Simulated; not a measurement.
Geometry relaxation of FeSn2As2 (part 1 of 3)

System: FeSn2As2 (R-3m, 5 atoms in the cell).
Method: DFT r2SCAN, scalar-relativistic, plane waves, PAW, spin-polarised.

The structure was made by swapping elements on the sites of another compound; it need not be a known phase. It belongs to a series of runs on one base structure; here: Sr -> Fe on all its sites, cell and atoms relaxed. Figures and captions count atoms from 1; the log counts them from 0 in places.

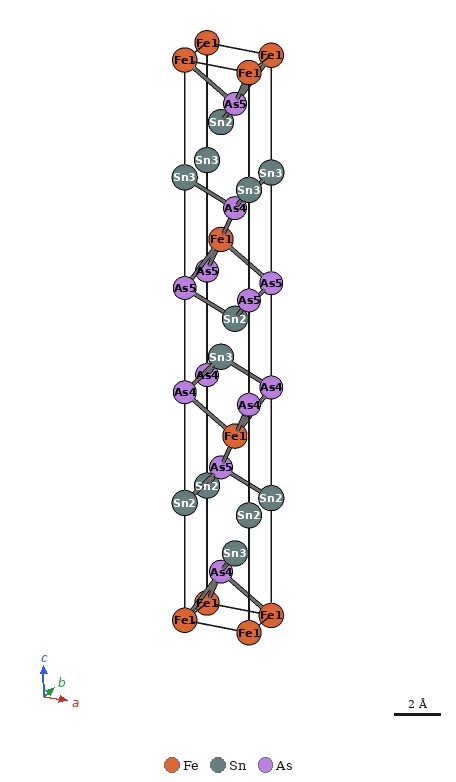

Fig. 1: The starting structure (ball-and-stick view of the cell 3 times as large as that of the calculation, set on its symmetry axes, seen slightly off an axis; atoms are numbered from 1 in the order of the input). An atom can appear more than once, as a periodic image. Near neighbours in the periodic cell (some may lie outside the picture): Fe has 6 As at 2.96 Å; Sn has 3 As at 2.63 Å; As has 3 Fe at 2.96 Å and 3 Sn at 2.63 Å.

Input
```yaml
crystal:
  lattice:
    - [1.991981611, 1.1500711193, 8.4466001443]
    - [-1.991981611, 1.1500711193, 8.4466001443]
    - [0.0, -2.3001422387, 8.4466001443]
  atoms:
    - { symbol: Fe, position: [0.0, 0.0, 0.0], spin: 3.84 }
    - { symbol: Sn, position: [0.2094320768, 0.2094320768, 0.2094320768] }
    - { symbol: Sn, position: [0.7905679232, 0.7905679232, 0.7905679232] }
    - { symbol: As, position: [0.4069083017, 0.4069083017, 0.4069083017] }
    - { symbol: As, position: [0.5930916983, 0.5930916983, 0.5930916983] }
basis:
  ecutwfc: 500
kpoints:
  mp_grid: { grid: [6, 6, 6] }
hamiltonian:
  xc: r2scan
scf:
  occupations: { method: gaussian, width: 0.1 }
output:
  forces: true
  stress: true
  eigenvalues: true
  populations: true
magnetization:
  spin_polarized: true
relax:
  adjacent_minimum: "off"
  f_tol: 0.05
  max_steps: 60
  cell: { stress_tol: 0.5 }
```

Launched with:
```bash
dft run input.yaml --threads 1 --pin off --max-ram 2560MiB --backend cpu --events-out ev --progress --plain --runs-dir out
```

The program's output
```
basis.fft_grid_basis auto: the FFT boxes are laid along the combinations [[1, 0, -1], [0, 1, -1], [0, 0, 1]] of the cell's own vectors, 3.984, 3.984 and 8.754 Å long. The dense box has 30×30×64 points. Along the cell's own vectors, as sized, it would have 64×64×64, 4.55 times as many. Of the 12 symmetry operations that the crystal satisfies within crystal.symmetry.tolerance (time reversal apart; of a slab, those that keep its plane) the dense box along the cell's own vectors carries 12, and the one as laid loses 8 of those. basis.fft_grid_basis: typed keeps the cell's own vectors: state it where this run's energies or levels are differenced outside the engine with another run's, or held beside a run that keeps those vectors.
Engine: dft, x86_64-unknown-linux-gnu
Pseudopotentials: kind: paw
Pseudopotential: Fe, paw, valence charge 16, recommended cutoff 500 eV (meta_gga), Fe.paw
Pseudopotential: Sn, paw, valence charge 14, recommended cutoff 500 eV (meta_gga), Sn.paw
Pseudopotential: As, paw, valence charge 15, recommended cutoff 500 eV (meta_gga), As.paw
Functional definition: r2SCAN
  parameter k0 = 0.174
  parameter k1 = 0.065
  parameter a1 = 4.9479
  exchange = r2scan_x(k0 = k0, k1 = k1, a1 = a1)
  correlation = r2scan_c
Crystal: 5 atoms, lattice volume = 116.103 Å³
Basis set: ecut = 500 eV, 2929 PW (Γ), FFT grids on a1−a3, a2−a3, a3, exchange–correlation on 120×120×256 points (64 copies of the dense FFT grid, shifted against one another)
Bands: 47, of which v1, the nominal top of the filled ones, is band 37 counted from 1 (36 counted from 0)
Symmetry: 12 space group operations
Space group: R-3m (ITA 166), of the structure as read, at distance tolerance 4.9e-5 Å
Magnetic group: BNS 166.97 (UNI 1327), of the structure as read, at distance tolerance 4.9e-5 Å
k-points: 32 of 216
Non-local potential: Fe, projectors of the file, l = 0: 3, l = 1: 2, l = 2: 3, l = 3: 1
Non-local potential: Sn, projectors of the file, l = 0: 2, l = 1: 2, l = 2: 2, l = 3: 2
Non-local potential: As, projectors of the file, l = 0: 2, l = 1: 2, l = 2: 3, l = 3: 1
PAW form: soft (Blöchl's): semilocal exchange-correlation on the pseudo side does not see the compensation charge
PAW frozen core: Fe, regenerated for the run's functional (the file was generated under x = pbe(κ = 0.804, μ = 0.2195149727645171), c = pbe(β = 0.06672455060314922))
PAW frozen core: Sn, regenerated for the run's functional (the file was generated under x = pbe(κ = 0.804, μ = 0.2195149727645171), c = pbe(β = 0.06672455060314922))
PAW frozen core: As, regenerated for the run's functional (the file was generated under x = pbe(κ = 0.804, μ = 0.2195149727645171), c = pbe(β = 0.06672455060314922))
PAW one-centre angular grid: Fe, 590 points (default); XC on 160 Gauss nodes
PAW one-centre angular grid: Sn, 590 points (default); XC on 249 of its mesh's 2787 points in the sphere
PAW one-centre angular grid: As, 590 points (default); XC on 160 Gauss nodes
Initial density: superposition of atomic densities (chi_scale 0.1, normalization cell)
Starting moments: Σ|m| = 3.84 μB on 1 of 5 sites
Initial wavefunctions: pseudopotential atomic-orbital guess
Functional: x = r2scan, c = r2scan; τ floored in thin density (d = 2e-4 eV/Å³)
iter 1 solved again at ethr=1.65e-3 eV; its pass at ethr=3.10e-3 eV (dr2=1.22e0 eV) is discarded
SCF iter   1: F=—  HF=-26290.045818 eV  |F-HF|=—  |Δ(HF+E_count)|=         —  Δρ=1.78e-2 (↑1.78e-2 ↓1.59e-2)  dr2=1.22e0  dr2_τ=6.66e-3  dr2_m=1.06e-1  M=4.077 μB ∫|m|=4.112 μB  β_m=1.00  ethr=1.65e-3  ⟨swp⟩=2.0  Hψ=15371  notcnv=0
Mixer restart at iter 1: flushing history
preconditioner: auto → Kerker (q_TF=auto, 2.531 Å⁻¹)  [metal: Δε(μ)=0.006 eV  Ē_g=15.829 eV  σ=0.100 eV  W_gap=0.04  n_scr=36 (ndim 8)  ℏωp=23.4 eV  f_vac=0.000  D(μ)=7.79/eV (n_scr^D=74)]
spin=Collinear: Kerker preconditioning applied to the charge; magnetization (m = ρ↑ − ρ↓) channel mixes plain (no charge-response kernel on spin).
SCF iter   2: F=—  HF=-26290.150987 eV  |F-HF|=—  |Δ(HF+E_count)|=   1.05e-1  Δρ=1.18e-2 (↑1.10e-2 ↓1.18e-2)  dr2=7.39e-1  dr2_τ=3.26e-3  dr2_m=3.61e-3  M=4.074 μB ∫|m|=4.144 μB  β_m=1.00  ethr=1.65e-3  ⟨swp⟩=2.1  Hψ=4942  notcnv=0  κ⁻¹=1.0e0(r=1)
SCF iter   3: F=—  HF=-26290.246590 eV  |F-HF|=—  |Δ(HF+E_count)|=   9.56e-2  Δρ=8.46e-3 (↑6.92e-3 ↓8.46e-3)  dr2=2.48e-1  dr2_τ=1.86e-3  dr2_m=5.85e-3  M=3.937 μB ∫|m|=4.058 μB  β_m=1.00  ethr=9.98e-4  ⟨swp⟩=2.0  Hψ=4001  notcnv=0  defer=162  κ⁻¹=2.2e-1(r=2)
SCF iter   4: F=—  HF=-26290.778797 eV  |F-HF|=—  |Δ(HF+E_count)|=         —  Δρ=1.84e-2 (↑3.27e-3 ↓1.84e-2)  dr2=1.05e-1  dr2_τ=3.67e-3  dr2_m=8.78e-2  M=3.695 μB ∫|m|=3.831 μB  β_m=1.00  ethr=3.35e-4  ⟨swp⟩=2.0  Hψ=5831  notcnv=0  defer=163
Mixer restart at iter 4: flushing history
SCF iter   5: F=—  HF=-26290.589094 eV  |F-HF|=—  |Δ(HF+E_count)|=   1.90e-1  Δρ=1.47e-2 (↑2.67e-3 ↓1.47e-2)  dr2=3.10e-1  dr2_τ=1.91e-3  dr2_m=7.18e-2  M=3.438 μB ∫|m|=3.573 μB  β_m=1.00  ethr=6.76e-5  ⟨swp⟩=2.0  Hψ=6074  notcnv=0  defer=167
SCF iter   6: F=—  HF=-26290.596947 eV  |F-HF|=—  |Δ(HF+E_count)|=   7.85e-3  Δρ=5.59e-3 (↑3.20e-3 ↓5.59e-3)  dr2=1.59e-1  dr2_τ=6.57e-4  dr2_m=2.89e-3  M=3.388 μB ∫|m|=3.521 μB  β_m=1.00  ethr=6.76e-5  ⟨swp⟩=2.0  Hψ=6085  notcnv=0  defer=202  κ⁻¹=1.0e0(r=1)
SCF iter   7: F=—  HF=-26290.624936 eV  |F-HF|=—  |Δ(HF+E_count)|=   2.80e-2  Δρ=2.49e-3 (↑2.49e-3 ↓2.29e-3)  dr2=5.45e-2  dr2_τ=1.17e-4  dr2_m=7.47e-5  M=3.356 μB ∫|m|=3.482 μB  β_m=1.00  ethr=6.76e-5  ⟨swp⟩=2.0  Hψ=4947  notcnv=0  defer=207  κ⁻¹=1.0e-1(r=2)
SCF iter   8: F=—  HF=-26290.635362 eV  |F-HF|=—  |Δ(HF+E_count)|=   1.04e-2  Δρ=1.74e-3 (↑1.36e-3 ↓1.74e-3)  dr2=1.25e-2  dr2_τ=1.82e-4  dr2_m=1.03e-4  M=3.346 μB ∫|m|=3.466 μB  β_m=1.00  ethr=6.76e-5  ⟨swp⟩=2.0  Hψ=5897  notcnv=0  defer=210  κ⁻¹=1.2e-2(r=3)
SCF iter   9: F=—  HF=-26290.634298 eV  |F-HF|=—  |Δ(HF+E_count)|=   1.06e-3  Δρ=9.49e-4 (↑7.86e-4 ↓9.49e-4)  dr2=2.12e-3  dr2_τ=3.78e-5  dr2_m=3.16e-5  M=3.354 μB ∫|m|=3.472 μB  β_m=1.00  ethr=1.68e-5  ⟨swp⟩=2.0  Hψ=5858  notcnv=0  defer=213  κ⁻¹=1.5e-3(r=4)
SCF iter  10: F=—  HF=-26290.638842 eV  |F-HF|=—  |Δ(HF+E_count)|=   4.54e-3  Δρ=6.84e-4 (↑2.80e-4 ↓6.84e-4)  dr2=1.02e-3  dr2_τ=5.83e-6  dr2_m=6.27e-5  M=3.368 μB ∫|m|=3.487 μB  β_m=1.00  ethr=2.86e-6  ⟨swp⟩=2.0  Hψ=5379  notcnv=0  defer=213  κ⁻¹=3.2e-4(r=5)
SCF iter  11: F=—  HF=-26290.639147 eV  |F-HF|=—  |Δ(HF+E_count)|=   3.05e-4  Δρ=2.72e-4 (↑1.68e-4 ↓2.72e-4)  dr2=1.82e-4  dr2_τ=1.06e-6  dr2_m=9.50e-6  M=3.376 μB ∫|m|=3.496 μB  β_m=1.00  ethr=1.38e-6  ⟨swp⟩=2.0  Hψ=5391  notcnv=0  defer=213  κ⁻¹=1.0e-4(r=6)
SCF iter  12: F=—  HF=-26290.639325 eV  |F-HF|=—  |Δ(HF+E_count)|=   1.79e-4  Δρ=8.36e-5 (↑8.36e-5 ↓7.39e-5)  dr2=3.32e-5  dr2_τ=1.62e-7  dr2_m=5.55e-7  M=3.372 μB ∫|m|=3.490 μB  β_m=1.00  ethr=2.46e-7  ⟨swp⟩=2.0  Hψ=5399  notcnv=0  defer=213  κ⁻¹=3.6e-5(r=7)
SCF iter  13: F=—  HF=-26290.639338 eV  |F-HF|=—  |Δ(HF+E_count)|=   1.25e-5  Δρ=1.06e-4 (↑6.66e-5 ↓1.06e-4)  dr2=2.83e-5  dr2_τ=1.25e-7  dr2_m=8.70e-7  M=3.371 μB ∫|m|=3.489 μB  β_m=1.00  ethr=4.49e-8  ⟨swp⟩=2.0  Hψ=4497  notcnv=0  defer=213  κ⁻¹=1.4e-5(r=8)
SCF iter  14: F=—  HF=-26290.639343 eV  |F-HF|=—  |Δ(HF+E_count)|=   4.73e-6  Δρ=4.28e-5 (↑2.93e-5 ↓4.28e-5)  dr2=4.62e-6  dr2_τ=3.58e-8  dr2_m=1.05e-7  M=3.371 μB ∫|m|=3.490 μB  β_m=1.00  ethr=3.82e-8  ⟨swp⟩=2.1  Hψ=5082  notcnv=0  defer=213  κ⁻¹=5.1e-6(r=8)
SCF iter  15: F=—  HF=-26290.639343 eV  |F-HF|=—  |Δ(HF+E_count)|=   1.17e-7  Δρ=1.77e-5 (↑1.53e-5 ↓1.77e-5)  dr2=8.18e-7  dr2_τ=1.28e-8  dr2_m=2.04e-8  M=3.372 μB ∫|m|=3.490 μB  β_m=1.00  ethr=6.25e-9  ⟨swp⟩=2.1  Hψ=4563  notcnv=0  defer=213  κ⁻¹=3.1e-6(r=8)
SCF iter  16: F=—  HF=-26290.639343 eV  |F-HF|=—  |Δ(HF+E_count)|=   4.15e-7  Δρ=8.74e-6 (↑8.74e-6 ↓7.35e-6)  dr2=1.87e-7  dr2_τ=1.92e-9  dr2_m=2.21e-9  M=3.372 μB ∫|m|=3.490 μB  β_m=1.00  ethr=1.11e-9  ⟨swp⟩=2.0  Hψ=5391  notcnv=0  defer=213  κ⁻¹=3.2e-6(r=8)
SCF iter  17: F=—  HF=-26290.639343 eV  |F-HF|=—  |Δ(HF+E_count)|=   1.63e-7  Δρ=8.67e-6 (↑6.15e-6 ↓8.67e-6)  dr2=2.11e-7  dr2_τ=7.51e-10  dr2_m=5.18e-9  M=3.372 μB ∫|m|=3.490 μB  β_m=1.00  ethr=2.52e-10  ⟨swp⟩=2.0  Hψ=4640  notcnv=0  defer=213  κ⁻¹=1.0e-5(r=8)
SCF iter  18: F=—  HF=-26290.639343 eV  |F-HF|=—  |Δ(HF+E_count)|=   7.25e-8  Δρ=3.43e-6 (↑2.34e-6 ↓3.43e-6)  dr2=1.95e-8  dr2_τ=1.95e-10  dr2_m=2.22e-9  M=3.372 μB ∫|m|=3.490 μB  β_m=1.00  ethr=2.52e-10  ⟨swp⟩=2.0  Hψ=5074  notcnv=0  defer=213  κ⁻¹=3.8e-6(r=8)
SCF iter  19: F=—  HF=-26290.639343 eV  |F-HF|=—  |Δ(HF+E_count)|=   5.86e-8  Δρ=2.95e-6 (↑1.26e-6 ↓2.95e-6)  dr2=1.47e-8  dr2_τ=1.24e-10  dr2_m=1.74e-9  M=3.372 μB ∫|m|=3.490 μB  β_m=1.00  ethr=2.64e-11  ⟨swp⟩=2.0  Hψ=5383  notcnv=0  defer=213  κ⁻¹=2.2e-5(r=8)
SCF iter  20: F=-26290.639343 eV  HF=-26290.639343 eV  |F-HF|=2.45e-8  |Δ(HF+E_count)|=   1.83e-8  Δρ=4.48e-6 (↑1.10e-6 ↓4.48e-6)  dr2=3.83e-8  dr2_τ=2.02e-10  dr2_m=3.93e-9  M=3.372 μB ∫|m|=3.490 μB  ethr=1.99e-11  ⟨swp⟩=7.7  Hψ=12753  notcnv=0
SCF 1 converged in 20 iterations: F = -26290.639343 eV  dr2 = 3.83e-8
  greatest PAW one-centre occupation: 1.008 electrons in one spin orbital (limit 2), on the Fe atom at site 0 (counted from 0), in its partial waves of l = 1
relax step   1: F+E_penalty+E_count = -26290.63934313 eV  Δ(F+E_penalty+E_count) = +0.000e0 eV  max|allowed force component| = 1.981e0 eV/Å  Δτ_max = 0.0000 Å  P = +1.708 GPa  Ω = 116.103 Å³  (20 SCF iters, dr2 threshold 1.00e-7 eV, accepted)
Crystal: 5 atoms, lattice volume = 117.200 Å³
Basis set: ecut = 500 eV, 2959 PW (Γ), FFT grids on a1−a3, a2−a3, a3, exchange–correlation on 120×120×256 points (64 copies of the dense FFT grid, shifted against one another)
Initial density: handed on by an earlier stage of this run
Starting moments: Σ|m| = 3.84 μB on 1 of 5 sites; this step starts from the density that it was given
Initial wavefunctions: those handed on with the density
iter 1 solved again at ethr=3.51e-4 eV; its pass at ethr=3.10e-3 eV (dr2=2.60e-1 eV) is discarded
```

Run time: the r2SCAN cell relaxation behind this (5 atoms in its input) took 6.2 min (wall time) on one thread of Intel Xeon Platinum 8488C (Sapphire Rapids), with a peak memory of 0.95 GiB. The host was shared with other jobs. The program was a development build.
